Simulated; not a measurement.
## Debugging a many-body input for SnS2 (P6_3mc)

A first try at the G0W0 gap of SnS2 (P6_3mc), what the program said, and an input that works.

Program: an electronic-structure code. Level of theory: G0W0 on LDA, plane waves, PAW. Results are calculated unless marked as measured.

**1. The starting structure**

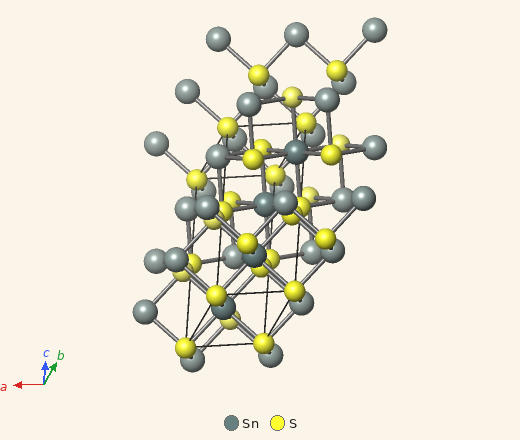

Start, viewed from a free direction; tin teal, sulfur yellow. 1×2×1 cells are drawn. Some periodic images of atoms are drawn too.

Coordinates:

```cif
data_structure
_symmetry_space_group_name_H-M 'P6_3mc'
_symmetry_Int_Tables_number 186
_cell_length_a 3.6330
_cell_length_b 3.6330
_cell_length_c 11.4301
_cell_angle_alpha 90.000
_cell_angle_beta 90.000
_cell_angle_gamma 120.000
_cell_volume 130.65
loop_
_atom_site_label
_atom_site_type_symbol
_atom_site_symmetry_multiplicity
_atom_site_Wyckoff_symbol
_atom_site_fract_x
_atom_site_fract_y
_atom_site_fract_z
_atom_site_occupancy
Sn1 Sn 2 b 0.33333 0.66667 0.62510 1
S1 S 2 b 0.66667 0.33333 0.75324 1
S2 S 2 a 0.00000 0.00000 0.99666 1
```

The structure was relaxed with LDA. This is not the form that SnS2 usually takes at ambient conditions. The runs that relaxed it are not among those shown. The default PAW set here is soft_2. Its files were made with PBE.

**2. First try**

The input, input.yaml:

```yaml
crystal:
  lattice:
    - [3.6329522606, 0.0, 0.0]
    - [-1.8164761303, 3.1462289484, 0.0]
    - [0.0, 0.0, 11.4301426265]
  atoms:
    - { symbol: Sn, position: [0.3333333333, 0.6666666667, 0.6251043813] }
    - { symbol: Sn, position: [0.6666666667, 0.3333333333, 0.1251043813] }
    - { symbol: S, position: [0.6666666667, 0.3333333333, 0.7532372228] }
    - { symbol: S, position: [0.3333333333, 0.6666666667, 0.2532372228] }
    - { symbol: S, position: [0.0, 0.0, -0.0033396041] }
    - { symbol: S, position: [0.0, 0.0, 0.4966603959] }
kpoints:
  mp_grid: { grid: [2, 2, 2] }
hamiltonian:
  xc: lda
scf:
  occupations: { method: fixed }
gw:
  n_empty_bands: 212
  ecut_chi: 80
  qp_bands: [v2, c2]
  qp_kpoints: band_edges
  screening: { model: contour_deformation }
```

Launch:

```
dft run input.yaml --threads 3 --pin off --max-ram 92160MiB --backend cuda --events-out ev --progress --plain --runs-dir out --devices 1 --max-vram 13GiB
```

Numbers of over 12 decimals in the logs are rounded to 6 here.

Log:

```text
GPUs: using 1 of 1 available (devices: 1).
Engine: dft, x86_64-unknown-linux-gnu
Pseudopotentials: kind: paw
Pseudopotential: Sn, paw, valence charge 14, recommended cutoff 420 eV (normal), Sn.paw
Pseudopotential: S, paw, valence charge 6, recommended cutoff 420 eV (normal), S.paw
Functional definition: SPW92
  exchange = slater_x
  correlation = pw_c
concurrent solve slots: 2 of 3 are kept, ahead of what memory takes: no pass of the eigensolver takes more rounds on 2
device memory: the entry about to start is reckoned to put 1.2 GiB on a device that reports 59.0 GiB free (of which the cap on the GPU budget leaves the run 13.0 GiB)
GPU FFT provider: cuFFT
GPU libraries: cuBLAS 13.8.2, cuFFT 12.4.0, cuSOLVER 12.3.4
Crystal: 6 atoms, lattice volume = 130.648 Å³
Basis set: ecut = 420 eV, 2499 PW (Γ)
Bands: 32, of which v1, the nominal top of the filled ones, is band 26 counted from 1 (25 counted from 0)
Symmetry: 12 space group operations
Space group: P63mc (ITA 186), of the structure as read, at distance tolerance 5.1e-5 Å
k-points: 4 of 8
Non-local potential: Sn, projectors of the file, l = 0: 2, l = 1: 2, l = 2: 2, l = 3: 2
Non-local potential: S, projectors of the file, l = 0: 2, l = 1: 2, l = 2: 2
PAW form: soft (Blöchl's): semilocal exchange-correlation on the pseudo side does not see the compensation charge
PAW frozen core: Sn, regenerated for the run's functional, and the local potential with it (the file was generated under x = pbe(κ = 0.804, μ = 0.219515), c = pbe(β = 0.066725))
PAW frozen core: S, regenerated for the run's functional, and the local potential with it (the file was generated under x = pbe(κ = 0.804, μ = 0.219515), c = pbe(β = 0.066725))
PAW one-centre angular grid: Sn, 590 points (default); XC on 64 Gauss nodes
PAW one-centre angular grid: S, 110 points (default); XC on 64 Gauss nodes
Initial density: superposition of atomic densities (neutral atoms: chi_scale 0, normalization atom), corrected by the library's trained network
Initial wavefunctions: pseudopotential atomic-orbital guess
GPU buffer pool allocated for 50000 grid points (all kernels)
GPU transforms: local potential and band sums: pruned to the plane-wave sphere, on 25×25×80
Functional: x = slater, c = lda
SCF iter   1: F=—  HF=-15236.300798 eV  |F-HF|=—  |Δ(HF+E_count)|=         —  Δρ=1.15e-2  dr2=1.16e-1  ethr=1.77e-3  ⟨swp⟩=5.0  Hψ=511  notcnv=0  defer=15
preconditioner: auto → Resta (q_TF=auto, 2.340 Å⁻¹)  ε∞=3.5  [insulator: Δε(μ)=0.792 eV  Ē_g=14.842 eV  n_scr=38 (ndim 8)  ℏωp=23.4 eV  f_vac=0.017  ε∞_Penn≈3.5]
SCF iter   2: F=—  HF=-15236.265996 eV  |F-HF|=—  |Δ(HF+E_count)|=   3.48e-2  Δρ=5.59e-3  dr2=2.83e-2  ethr=2.24e-4  ⟨swp⟩=3.0  Hψ=261  notcnv=0  defer=16
SCF iter   3: F=—  HF=-15236.259747 eV  |F-HF|=—  |Δ(HF+E_count)|=   6.25e-3  Δρ=1.06e-3  dr2=1.73e-3  ethr=5.45e-5  ⟨swp⟩=2.5  Hψ=174  notcnv=0  defer=16
SCF iter   4: F=—  HF=-15236.259703 eV  |F-HF|=—  |Δ(HF+E_count)|=   4.41e-5  Δρ=2.77e-4  dr2=1.36e-4  ethr=3.33e-6  ⟨swp⟩=2.2  Hψ=183  notcnv=0  defer=16
SCF iter   5: F=—  HF=-15236.259739 eV  |F-HF|=—  |Δ(HF+E_count)|=   3.66e-5  Δρ=5.84e-5  dr2=6.80e-6  ethr=2.62e-7  ⟨swp⟩=2.5  Hψ=187  notcnv=0  defer=8
SCF iter   6: F=—  HF=-15236.259740 eV  |F-HF|=—  |Δ(HF+E_count)|=   9.89e-7  Δρ=2.00e-5  dr2=8.78e-7  ethr=1.31e-8  ⟨swp⟩=2.8  Hψ=210  notcnv=0  defer=8
SCF iter   7: F=-15236.259740 eV  HF=-15236.259740 eV  |F-HF|=2.31e-8  |Δ(HF+E_count)|=   1.40e-7  Δρ=6.16e-6  dr2=6.59e-8  ethr=1.92e-10  ⟨swp⟩=7.8  Hψ=509  notcnv=0
SCF 1 converged in 7 iterations: F = -15236.259740 eV  dr2 = 6.59e-8
[...]
concurrent solve slots: 2 of 3 are kept, ahead of what memory takes: no pass of the eigensolver takes more rounds on 2
device memory: the entry about to start is reckoned to put 1.5 GiB on a device that reports 66.0 GiB free (of which the cap on the GPU budget leaves the run 13.0 GiB)
NSCF: frozen V_eff on 4 k-points
[...]
concurrent solve slots: 2 of 3 are kept, ahead of what memory takes: no pass of the eigensolver takes more rounds on 2
device memory: the entry about to start is reckoned to put 2.7 GiB on a device that reports 66.7 GiB free (of which the cap on the GPU budget leaves the run 13.0 GiB)
NSCF: frozen V_eff on 4 k-points
G₀W₀ screening: q 1/4
[... further progress lines ...]
device memory: the entry about to start is reckoned to put 0.5 GiB on a device that reports 75.4 GiB free (of which the cap on the GPU budget leaves the run 13.0 GiB)
NSCF: frozen V_eff on 1 k-points
device memory: the entry about to start is reckoned to put 0.5 GiB on a device that reports 75.8 GiB free (of which the cap on the GPU budget leaves the run 13.0 GiB)
NSCF: frozen V_eff on 1 k-points
SCF converged after 7 iterations
Free energy (F): -15236.259740 eV
Harris-Foulkes:  -15236.259740 eV  (|F-HF|=2.31e-8)
Internal energy: -15236.259740 eV  (E = F + TS)
E sigma→0 (E₀):  -15236.259740 eV
Fermi energy:    7.128807 eV
--- Per-component energies (eV) ---
  E_band       = -217.469953
  E_kinetic    = 815.945111
  E_local      = -3023.882898  (includes V_loc(G=0)·N_el)
  E_nonlocal   = 66.408237
  E_hartree    = 1611.775253
  E_xc         = -1141.359122
  E_vxc        = -547.124256  (∫ρ·V_xc dr)
  E_paw        = -10278.034034  (= ΣΔE_a)
  E_vpaw       = -752.370644  (= ΣTr[D̂ρ^β])
  E_aug_tail   = 0.000005  (compensation charges beyond the density's cutoff)
  E_ewald      = -3288.574879
  E_core_change = 1.462587  (= ΣΔE_core)
  E_smearing   = -0.000000  (= −TS)
  E_closure    = 0.000000  (closes the sum)
  Σ components = -15236.259740   (vs F -15236.259740, Δ=0.00e0)
--- Band table (eV) ---
  k-point 0: bands = [... 22 lower, 6.6160, 6.8126, 6.8126, 7.1288, 8.6410, 10.0008, 10.2384, 10.4444, ... 2 higher]
  k-point 1: bands = [... 22 lower, 6.7313, 6.7313, 6.7313, 6.7313, 9.4996, 9.4996, 10.3318, 10.3318, ... 2 higher]
  k-point 2: bands = [... 22 lower, 5.9620, 6.2774, 6.6477, 6.7763, 7.9093, 8.4291, 11.1069, 11.4838, ... 2 higher]
  k-point 3: bands = [... 22 lower, 6.0123, 6.0123, 6.5306, 6.5306, 8.3764, 8.3764, 11.1950, 11.1950, ... 2 higher]
--- G₀W₀: contour deformation, 7 samples at zero and on the imaginary axis and 1 off it, 8 q-points, 212 empty bands' worth ---
  eigenvalues of the whole cell's RPA ε∞ on this k-mesh (on a slab, of 1 + 4πα/V) = 18.3501, 23.1059, 23.1059; static W/v taken at q = 0 is -0.006605
  bands read: the sum over 238 bands ends inside a degenerate multiplet in 1 slot, whose members it reads at an even weight; the widest, k=1: bands 237 to 240 (counted from 1) at 2/4 each
  gw.qp_kpoints: band_edges: 4 of 4 stored k-points solved, in 1 pass; an edge of the gap read off the rows below is read off those points alone
    ik  band        ε_KS         Σx   Σc(E_QP)       V_xc       Z   E_QP_lin       E_QP  E_QP is
     0    25      6.8126   -19.3152     2.8817   -16.2787  0.7220     6.6571     6.6578  root
     0    26      7.1288   -17.4260     1.3418   -16.0558  0.7746     7.1004     7.1004  root
     0    27      8.6410   -11.8457    -3.5868   -16.2300  0.7897     9.4460     9.4386  root
     0    28     10.0008   -11.1323    -4.8318   -16.6744  0.7022    10.6854    10.7111  root
     1    25      6.7313   -19.2885     2.9360   -16.2005  0.7180     6.5786     6.5793  root
     1    26      6.7313   -19.2885     2.9360   -16.2005  0.7180     6.5786     6.5793  root
     1    27      9.4996   -11.8305    -4.1391   -16.6595  0.7310    10.1963    10.1895  root
     1    28      9.4996   -11.8305    -4.1391   -16.6595  0.7310    10.1963    10.1895  root
     2    25      6.6477   -17.6298     1.8669   -15.6790  0.7523     6.5637     6.5639  root
     2    26      6.7763   -18.8731     2.5732   -16.1545  0.7272     6.6302     6.6308  root
     2    27      7.9093   -10.3792    -3.3154   -14.3180  0.7843     8.5344     8.5327  root
     2    28      8.4291   -10.3913    -3.6921   -14.7008  0.7656     9.0556     9.0465  root
     3    25      6.5306   -18.7241     2.7374   -15.8508  0.7102     6.3939     6.3947  root
     3    26      6.5306   -18.7241     2.7374   -15.8508  0.7102     6.3939     6.3947  root
     3    27      8.3764   -10.8166    -3.5637   -14.9611  0.7595     8.9647     8.9570  root
     3    28      8.3764   -10.8166    -3.5637   -14.9611  0.7595     8.9647     8.9570  root
```

Wall time 12 s (1 × NVIDIA H100 80GB HBM3 (shared by 6 runs) with 3 threads of AMD EPYC 7R13 (Zen 3), shared host); peak memory 1.1 GiB.

Reading the cycles: dr2 is the Hartree energy of the density residual (eV), the measure of convergence; HF is the Harris–Foulkes estimate of the energy, which meets the free energy F at convergence.

Q: What is the fault?

The run ended normally, though the input holds a fault or crude settings.

The fault: G0W0 on a mesh far too coarse. So few points can't sample the density or the screening, and the band edges may lie elsewhere in the zone.

It printed a gap of 1.43 eV, which is an artefact of the settings.

**3. A better input**

G0W0 replaces the xc potential by the self-energy, built once from these orbitals. Only a window of levels is corrected, while the sums run over the empty bands that the input names.

input.yaml, as its differences from that of step 2:

```diff
@@ -13,3 +13,3 @@
 kpoints:
-  mp_grid: { grid: [2, 2, 2] }
+  mp_grid: { grid: [6, 6, 2] }
 hamiltonian:
@@ -19,4 +19,4 @@
 gw:
-  n_empty_bands: 212
-  ecut_chi: 80
+  n_empty_bands: 389
+  ecut_chi: 120
   qp_bands: [v2, c2]
```

Log:

```text
GPUs: using 1 of 1 available (devices: 1).
[...]
GPU FFT provider: cuFFT
GPU libraries: cuBLAS 13.8.2, cuFFT 12.4.0, cuSOLVER 12.3.4
Crystal: 6 atoms, lattice volume = 130.648 Å³
Basis set: ecut = 420 eV, 2499 PW (Γ)
Bands: 32, of which v1, the nominal top of the filled ones, is band 26 counted from 1 (25 counted from 0)
[... 1 set-up line as in the run before ...]
[...]
k-points: 14 of 72
[...]
GPU buffer pool allocated for 50000 grid points (all kernels)
[...]
SCF iter   1: F=—  HF=-15239.608935 eV  |F-HF|=—  |Δ(HF+E_count)|=         —  Δρ=7.91e-3  dr2=8.35e-2  ethr=1.77e-3  ⟨swp⟩=4.1  Hψ=1650  notcnv=0  defer=56
[...]
SCF iter   7: F=-15239.583580 eV  HF=-15239.583580 eV  |F-HF|=3.87e-8  |Δ(HF+E_count)|=   9.81e-9  Δρ=4.50e-6  dr2=5.24e-8  ethr=1.92e-10  ⟨swp⟩=9.4  Hψ=1724  notcnv=0
SCF 1 converged in 7 iterations: F = -15239.583580 eV  dr2 = 5.24e-8
[...]
0    25      6.6213   -18.3970     1.7990   -16.2759  0.7355     6.2971     6.2993  root
     0    26      6.9785   -18.5136     2.0268   -16.1024  0.7355     6.5912     6.5941  root
     0    27      8.5697   -12.0572    -3.6102   -16.2544  0.7782     9.1609     9.1567  root
     0    28      9.9365   -12.1754    -4.0071   -16.7802  0.7564    10.5420    10.5342  root
     1    25      6.5408   -18.3576     1.8364   -16.1973  0.7344     6.2147     6.2169  root
     1    26      6.5408   -18.3576     1.8364   -16.1973  0.7344     6.2147     6.2169  root
     1    27      9.4229   -12.5015    -3.6636   -16.7211  0.7649     9.9844     9.9790  root
     1    28      9.4229   -12.5015    -3.6636   -16.7211  0.7649     9.9844     9.9790  root
[...]
12    25      5.7740   -17.4591     2.2734   -14.8118  0.7159     5.3953     5.4001  root
    12    26      6.5831   -18.2943     2.0288   -15.8838  0.7317     6.1983     6.2015  root
    12    27      9.3950   -11.6289    -3.8381   -16.0236  0.7489     9.9585     9.9516  root
    12    28      9.3950   -11.6289    -3.8381   -16.0236  0.7489     9.9585     9.9516  root
[key lines of the parts left out:]
SCF converged after 7 iterations
Free energy (F): -15239.583580 eV
Fermi energy:    6.978467 eV
```

Elapsed: 26 s, on 1 × NVIDIA H100 80GB HBM3 (shared by 6 runs) with 3 threads; peak memory 1.7 GiB.

This step gave:

```yaml
bands_summed: 415
rpa_eps_infinity_on_this_mesh_eigenvalues: 7.867, 9.537, 9.537
plane_waves_in_the_screening_matrix: 411
q_points_in_the_mesh: 72
g0w0_gap_on_the_mesh: 1.721 eV
k_of_the_valence_top: 0, 0, 0
k_of_the_conduction_bottom: 0, -0.5, 0
starting_gap_on_the_mesh: 0.8468 eV
z_at_the_valence_top: 0.7355
z_at_the_conduction_bottom: 0.7734
least_direct_g0w0_gap_on_the_computed_points: 2.086 eV
```

The gap on the mesh goes from 0.85 eV to 1.72 eV, a correction of +0.87 eV. Between the two edge states, bare exchange in place of the xc potential would open the gap by 6.24 eV, and correlation takes back 5.37 eV.

**4. Summary of results**

| Property | Result |
| --- | --- |
| first try | converged after 12 s |
| better run | G0W0 gap on the mesh 1.72 eV (6×6×2 mesh, 389 empty bands, screening to 120 eV) |

In words: The second run differs in: mesh, empty bands and screening cutoff (eV). Bands and cutoff are finite, so the gap is not at the basis limit. The miss can reach some tenths of an eV and take either sign; the mesh is an error of its own. The 6×6×2 mesh is coarse for this cell (its supercell is 22 Å along the shortest edge). The RPA ε∞ on it, from the LDA start, is 7.87 and 9.54; such meshes misread the long-range screening, most where the gap is narrow. The many-body steps are scalar-relativistic: spin-orbit coupling is not in them.

[Paths, hosts, dates, memory and timing lines, banners, echoed tables and standing remarks are left out of the program output.]

[Logs are printed without paths, hosts, clocks, repeated set-up lines and the standing remarks that a program may print on its own settings, such as how far it seeks lower states.]

[Runs of the session that timed out or met a known fault of the program may be left out.]

[Cells called generated may have been cut or substituted from an entry of the Crystallography Open Database or the Materials Project.]

[Hosts, paths, dates, database ids (printed as entryN), source tags and the programs' standing remarks are cut or masked in the printed files.]
